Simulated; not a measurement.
# V_O (site 2) in Sc2Si2O7 (C2/m), charge +1, part 2 of 2

How does the lattice of Sc2Si2O7 (C2/m) respond to V_O (site 2) at charge +1, and which states lie at the filling edge? The model is a cell of 88 host atoms with 1 O taken out.

Plane-wave PAW DFT, PBEsol; relaxation and single points of a defect supercell at fixed charge in a uniform background.

So far: Starting point; Relaxation, PBEsol.

### Step 2. Relaxation, PBEsol (continued)

Level of this step: plane-wave PAW DFT, PBEsol; relaxation of all atoms of a defect supercell at fixed charge in a uniform background.

The steps of the relaxation:

| step | energy less that of the first step (eV) | largest force component (eV/Å) |
| --- | --- | --- |
| 1 | 0.0000 | 7.5075 |
| 2 | -4.5519 | 3.6098 |
| 3 | -6.5350 | 1.0221 |
| 4 | -6.7233 | 0.3543 |
| 5 | -6.7411 | 0.1083 |
| 6 | -6.7437 | 0.0562 |
| 7 | -6.7453 | 0.0135 |

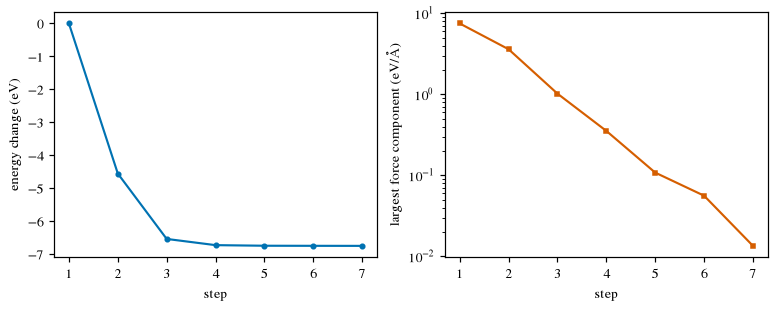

Energy and largest force along the relaxation.

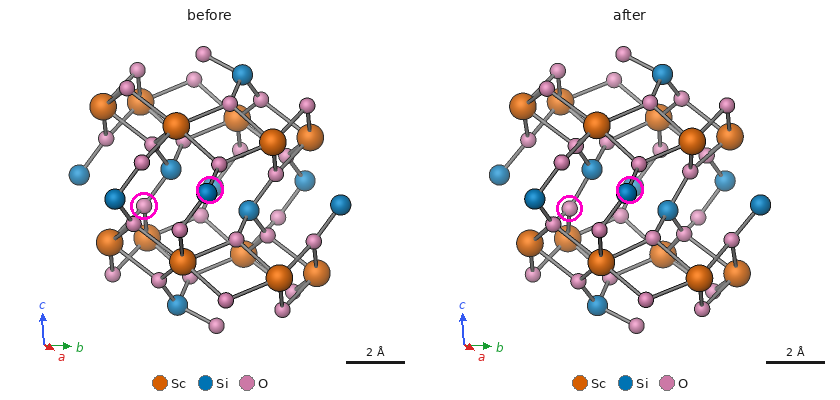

Before and after: the atoms that start within 5 Å of the centre. O10, which moves most, is ringed if it is among them. A ring with no atom in it marks the empty centre.

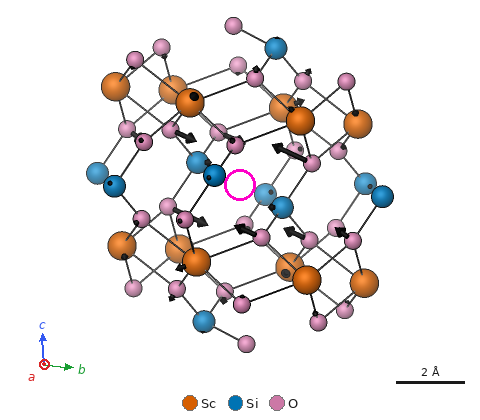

Displacements in the relaxation from the typed sites near the centre, exaggerated, the mean shift taken out; the longest in the cell stands for 0.23 Å. A ring marks the centre wherever it is empty.

The atoms that moved most (Å, from the sites as typed, ahead of the random displacement, the mean shift of all atoms taken out):

| atom | dx | dy | dz | length |
| --- | --- | --- | --- | --- |
| O10 | 0.223 | 0.000 | -0.050 | 0.229 |
| O76 | -0.223 | 0.000 | 0.050 | 0.229 |
| O72 | -0.137 | -0.006 | 0.029 | 0.140 |
| O73 | -0.137 | 0.005 | 0.029 | 0.140 |
| O5 | 0.137 | -0.005 | -0.028 | 0.140 |
| O8 | 0.137 | 0.005 | -0.028 | 0.140 |
| O11 | 0.089 | 0.000 | -0.038 | 0.096 |
| O75 | -0.087 | 0.000 | 0.037 | 0.095 |

The largest force component ends at 0.0135 eV/Å, within the tolerance of 0.02 eV/Å. The energy fell by 6.75 eV, counted from the randomly displaced start.

The atoms nearest to the centre after the run:

| atom | distance (Å) |
| --- | --- |
| Si69 | 1.579 |
| Si4 | 1.583 |
| O76 | 2.369 |
| O10 | 2.376 |
| O5 | 2.521 |
| O72 | 2.521 |
| O73 | 2.523 |
| O8 | 2.523 |

### Step 3. Single point

This run also reports how far each state near the gap is spread, and the spin density at the nuclei.

qp1_M1.point/input.yaml

```yaml
crystal:
  checkpoint: "../qp1_M1.relax.run"
  host: checkpoint
total_charge: 1
basis:
  ecutwfc: 420
  xc_grid: 2
hamiltonian:
  xc: pbesol
kpoints:
  mp_grid: { grid: [1, 1, 1], shift: [0.25, 0.25, 0.25] }
magnetization:
  spin_polarized: true
  initial_magnetization: 1
  spin_locking: { lock_magnetization: hard }
scf:
  occupations: { method: fixed }
  max_iter: 80
output:
  forces: true
  eigenvalues: true
  charged_corrections:
    epsilon: [[3.73, 0.0, 0.05], [0.0, 3.63, 0.0], [0.05, 0.0, 3.43]]
    static_epsilon: [[12.14, 0.0, -0.56], [0.0, 10.01, 0.0], [-0.56, 0.0, 9.26]]
    defect_position: [0.5, 0.5, 0.25]
  eigenstates: { localisation: true }
  populations: true
  efg: {}
checkpoint:
  read: "../qp1_M1.relax.run"
  write: "../qp1_M1.point.run"
  compress: false
  write_wavefunctions: false
  write_every: 100000
```

The run is started by

```console
dft run input.yaml --threads 4 --pin off --max-ram 6594MiB --backend cpu --events-out ev --progress --plain --runs-dir out
```

Numbers of over 12 decimals in the logs are rounded to 6 here.

The log of the run:

```text
[...]
crystal.checkpoint: the structure is that of <dir>, a `relax` run, at its step 7: its result, under pbesol at a charge of 1 e; 87 atoms read, 0 with a starting moment; crystal.structure_sha256 for this input is
[...]
Crystal: 87 atoms, lattice volume = 1007.894 Å³
Basis set: ecut = 420 eV, 19713 PW (Γ), exchange–correlation on 144×144×128 points (8 copies of the dense FFT grid, shifted against one another)
Bands: 372, of which v1, the nominal top of the filled ones, is band 285 counted from 1 (284 counted from 0)
Symmetry: 1 space group operations
[...]
k-points: 1
[...]
Stability of the state it starts from, as read at its close in the collinear treatment: not read negative (Ritz values of 1 − χ₀K, real part plus size of imaginary part, from 1.0 to 1.2, by its mixing steps under no symmetry); [...]
Starting moments: Σ|m| = 1 μB on 87 of 87 sites; this step starts from the density that it was given
[...]
SCF iter   1: F=—  HF=-74719.231541 eV  |F-HF|=—  |Δ(HF+E_count)|=         —  Δρ=6.99e-7 (↑6.99e-7 ↓6.98e-7)  dr2=1.97e-8  dr2_m=2.23e-10  M=1.000 μB ∫|m|=1.043 μB  β_m=0.30  ethr=1.09e-11  ⟨swp⟩=3.5  Hψ=1790  notcnv=0
[...]
SCF iter   2: F=-74719.231541 eV  HF=-74719.231541 eV  |F-HF|=9.75e-9  |Δ(HF+E_count)|=   4.73e-9  Δρ=4.83e-7 (↑4.79e-7 ↓4.83e-7)  dr2=1.08e-8  dr2_m=1.23e-10  M=1.000 μB ∫|m|=1.043 μB  ethr=3.46e-12  ⟨swp⟩=2.0  Hψ=1179  notcnv=0
SCF 1 converged in 2 iterations: F = -74719.231541 eV  dr2 = 1.08e-8
[...]
SCF converged after 2 iterations
[...]
Magnetization: 1.0000 μB (285.0000 up, 284.0000 down)
Absolute magnetization: 1.0472 μB (∫|ρ↑−ρ↓|, with the PAW one-centre terms)
[...]
Per-site moments (μB) at R_I (Å): [(0.00214221, 0.848782), (0.00213955, 0.848775), (-3.871866775932105e-5, 0.669275), [... 84 left out ...]
Free energy (F): -74719.231541 eV
[...]
Internal energy: -74719.231541 eV  (E = F + TS)
E sigma→0 (E₀):  -74719.231541 eV
Fermi energy:    7.500485 (↑ 7.500485, ↓ 6.022891) eV
[...]
--- Forces (eV/Å), atoms counted from 1 ---
  atom   1  Sc    -0.00035624    -0.00899093    -0.00016212
  atom   2  Sc     0.00299147     0.00556453     0.00191843
  [... 1 atom left out ...]
  atom   4  Si    -0.00412324    -0.00047818     0.00543340
  atom   5  O     -0.00717126    -0.00873122    -0.00269655
  [... 2 atoms left out ...]
  atom   8  O     -0.00636708     0.01003172    -0.00030756
  [... 1 atom left out ...]
  atom  10  O      0.00123778    -0.00205914    -0.00631987
  [... 16 atoms left out ...]
  atom  27  O     -0.00049567     0.00267687     0.00139261
  [... 24 atoms left out ...]
  atom  52  O     -0.00149784    -0.00129085     0.00208635
  [... 16 atoms left out ...]
  atom  69  Si     0.00556477     0.00020075     0.00379288
  [... 2 atoms left out ...]
  atom  72  O      0.00871672    -0.00262069    -0.00282962
  atom  73  O      0.00746798     0.00376908    -0.00483087
  [... 2 atoms left out ...]
  atom  76  O     -0.00231696    -0.00016876     0.00839616
  [... 11 atoms left out ...]
  max |Σ_I F_I| component: 1.72e-5 eV/Å
--- PAW observables at the nuclei: V_zz in 10²¹ V/m², potentials from the cell's mean, atoms counted from 1 ---
  [... 6 lines on atoms farther from the defect left out ...]
  atom   4  Si V_zz =    +7.891673   η = 0.0820   by run symmetry: allowed
            electrostatic potential = -1358.146132 V   contact ρ = 12755.744874 e/Å³   contact ρ_s (e/Å³): all electrons +1.548246, valence +1.561035
  atom   5  O  V_zz =    +5.473919   η = 0.6765   by run symmetry: allowed
[...]
atom   8  O  V_zz =    +5.472212   η = 0.6769   by run symmetry: allowed
[...]
atom  10  O  V_zz =    +5.787257   η = 0.2841   by run symmetry: allowed
[...]
atom  27  O  V_zz =    +4.808684   η = 0.2520   by run symmetry: allowed
[...]
atom  52  O  V_zz =    +4.807797   η = 0.2517   by run symmetry: allowed
[...]
atom  69  Si V_zz =    +7.860967   η = 0.0783   by run symmetry: allowed
[...]
atom  72  O  V_zz =    +5.474472   η = 0.6755   by run symmetry: allowed
[...]
atom  73  O  V_zz =    +5.473198   η = 0.6756   by run symmetry: allowed
[...]
atom  76  O  V_zz =    +5.789768   η = 0.2829   by run symmetry: allowed
[...]
F Makov-Payne    = n/a  (the rows are of the electrons' constant alone; dft place-levels tells what screens the charge)
[...]
--- Band table (eV) ---
[...]
--- Löwdin populations: 87 sites ---
  site symbol       q [e]    m [muB]
     0     Sc      9.7015     0.0053
     1     Sc      9.7015     0.0053
  [... 1 atom left out ...]
     3     Si      2.5755     0.2830
     4      O      6.7446     0.0444
  [... 2 atoms left out ...]
     7      O      6.7446     0.0444
  [... 1 atom left out ...]
     9      O      6.7300     0.0600
  [... 16 atoms left out ...]
    26      O      6.7474     0.0004
  [... 24 atoms left out ...]
    51      O      6.7474     0.0004
  [... 16 atoms left out ...]
    68     Si      2.5763     0.2841
  [... 2 atoms left out ...]
    71      O      6.7446     0.0446
    72      O      6.7447     0.0445
  [... 2 atoms left out ...]
    75      O      6.7300     0.0601
  [... 11 atoms left out ...]
  spilling = 0.007930 (of n_electrons = 569.000000)
```

The job ended after 47 s (4 threads of Arm Neoverse V2, shared host; peak memory 3.5 GiB; 3.1 min of CPU time).

From eigenstates.tsv, first k-point; energies on the run's zero. The participation number counts the atoms that a state is spread over, of 87; bands count from 0.

| spin | band | energy (eV) | occupation | participation | largest share on | share |
| --- | --- | --- | --- | --- | --- | --- |
| down | 278 | 5.837 | 1.00 | 35.2 | O50 | 0.04 |
| down | 279 | 5.891 | 1.00 | 19.6 | O66 | 0.08 |
| down | 280 | 5.920 | 1.00 | 10.8 | O22 | 0.15 |
| down | 281 | 5.929 | 1.00 | 11.4 | O44 | 0.13 |
| down | 282 | 5.983 | 1.00 | 10.8 | O32 | 0.14 |
| down | 283 | 6.023 | 1.00 | 25.9 | O54 | 0.07 |
| down | 284 | 8.616 | 0.00 | 6.6 | Si69 | 0.25 |
| down | 285 | 10.659 | 0.00 | 25.3 | Sc12 | 0.06 |
| down | 286 | 10.785 | 0.00 | 13.4 | Sc67 | 0.13 |
| down | 287 | 10.842 | 0.00 | 16.4 | Sc77 | 0.11 |
| down | 288 | 10.850 | 0.00 | 20.9 | Sc34 | 0.08 |
| up | 279 | 5.890 | 1.00 | 19.5 | O66 | 0.08 |
| up | 280 | 5.918 | 1.00 | 10.7 | O22 | 0.15 |
| up | 281 | 5.928 | 1.00 | 11.4 | O44 | 0.13 |
| up | 282 | 5.982 | 1.00 | 10.8 | O32 | 0.14 |
| up | 283 | 6.021 | 1.00 | 25.6 | O54 | 0.07 |
| up | 284 | 7.500 | 1.00 | 7.2 | Si69 | 0.23 |
| up | 285 | 10.649 | 0.00 | 26.0 | Sc12 | 0.06 |
| up | 286 | 10.782 | 0.00 | 13.4 | Sc67 | 0.13 |
| up | 287 | 10.838 | 0.00 | 16.3 | Sc77 | 0.12 |
| up | 288 | 10.848 | 0.00 | 21.0 | Sc34 | 0.08 |
| up | 289 | 10.941 | 0.00 | 20.6 | Sc67 | 0.09 |

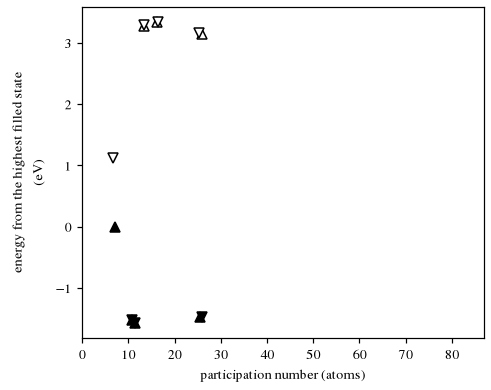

States next to the filling edge at the first k-point: energy against spread. Filled marks are occupied, open marks empty; triangles up and down are the spins.

Under PBEsol at one point at (¼, ¼, ¼), the highest filled state is spin up, spread over 7 of 87 atoms, and the lowest empty one, 1.12 eV above it, is spin down, spread over 7 of 87 atoms.

Löwdin populations of the atoms near the centre, and their excess over far atoms of the same element, which can also hold differences between inequivalent host sites (the log counts sites from 0):

| atom | distance from the centre (Å) | electrons | excess |
| --- | --- | --- | --- |
| Si69 | 1.58 | 2.576 | 0.224 |
| Si4 | 1.58 | 2.576 | 0.223 |
| O76 | 2.37 | 6.730 | -0.024 |
| O10 | 2.38 | 6.730 | -0.024 |
| O5 | 2.52 | 6.745 | -0.009 |
| O72 | 2.52 | 6.745 | -0.009 |
| O73 | 2.52 | 6.745 | -0.009 |
| O8 | 2.52 | 6.745 | -0.009 |

The largest moments in the atoms' spheres: O76 0.05, O10 0.05, O72 0.04, O73 0.04, O5 0.04, O8 0.04 μB.

Isotropic hyperfine couplings from the contact spin densities (Fermi contact term with core polarisation, no dipolar part), the largest:

| atom | isotope | distance from the centre (Å) | contact spin density (e/Å³) | A (MHz) |
| --- | --- | --- | --- | --- |
| Si69 | 29Si | 1.58 | 1.56 | -205.6 |
| Si4 | 29Si | 1.58 | 1.55 | -203.9 |
| O10 | 17O | 2.38 | 0.354 | -31.8 |
| O76 | 17O | 2.37 | 0.354 | -31.8 |
| O72 | 17O | 2.52 | 0.253 | -22.8 |
| O73 | 17O | 2.52 | 0.253 | -22.8 |
| O5 | 17O | 2.52 | 0.253 | -22.7 |
| O8 | 17O | 2.52 | 0.253 | -22.7 |
| Sc67 | 45Sc | 4.70 | 0.0423 | 6.8 |
| Sc68 | 45Sc | 4.70 | 0.0423 | 6.8 |

From the caveats of place-levels on the PBEsol run of this state at one point at (¼, ¼, ¼), each cut to its opening words:

- charge +1 (1 μB): how wide its charge is, is not read beside other atoms or cores, and a band state would take no correction
- charge +1 (1 μB): its displacements don't fall off away from the defect: farther atoms stand 0.021 Å off the host's places

### Step 4. Results

```
charge                                                                 : +1
total moment                                                           : 1.00 μB, locked in the input
energy gained in the first finished relaxation of this state as set up : 6.75 eV, from the randomly displaced start
largest displacement from the ideal sites                              : 0.23 Å
atoms nearest to the centre                                            : Si 1.58, Si 1.58, O 2.37, O 2.38, O 2.52, O 2.52, O 2.52, O 2.52 Å
highest filled state at the first k-point                              : spin up, spread over 7 of 87 atoms
lowest empty state at the first k-point                                : 1.12 eV above it, spin down, spread over 7 of 87 atoms
largest contact hyperfine coupling                                     : -206 MHz (29Si, Si69)
```

In words: At charge +1 the cell relaxes by 6.75 eV from its start (a figure that depends in part on that start) in its first finished relaxation; after the last one (PBEsol) atoms stand up to 0.23 Å from the ideal sites; at the first k-point the highest filled state is spread over 7 of 87 atoms and the lowest empty one lies 1.12 eV above it. place-levels (PBEsol) holds charge +1 at 1 μB, and puts (+2/+1) at 4.35 eV (no change of the lowest state) and (+1/0) at 1.11 eV (no change of the lowest state) above the valence top, with a gap of 4.43 eV. The energy fell by 6.745 eV from the randomly displaced start; against the sites as typed, O10 ends farthest off, by 0.23 Å, once the mean shift is taken out. What this leaves open: one k-point off the zone centre stands for the whole zone; PBEsol makes the gap too small and tends to spread out bound carriers.

[Logs are printed without paths, hosts, clocks, repeated set-up lines and the standing remarks that a program may print on its own settings, such as how far it seeks lower states.]

[Hosts, paths, dates, database ids (printed as entryN), source tags and the programs' standing remarks are cut or masked in the printed files.]

[A defect's name tells the site on which it was built; relaxed atoms can leave that site.]

[For some hosts the program warned that the k-mesh of the response run may be too coarse for force constants and the static dielectric constant; such warnings are not shown here.]
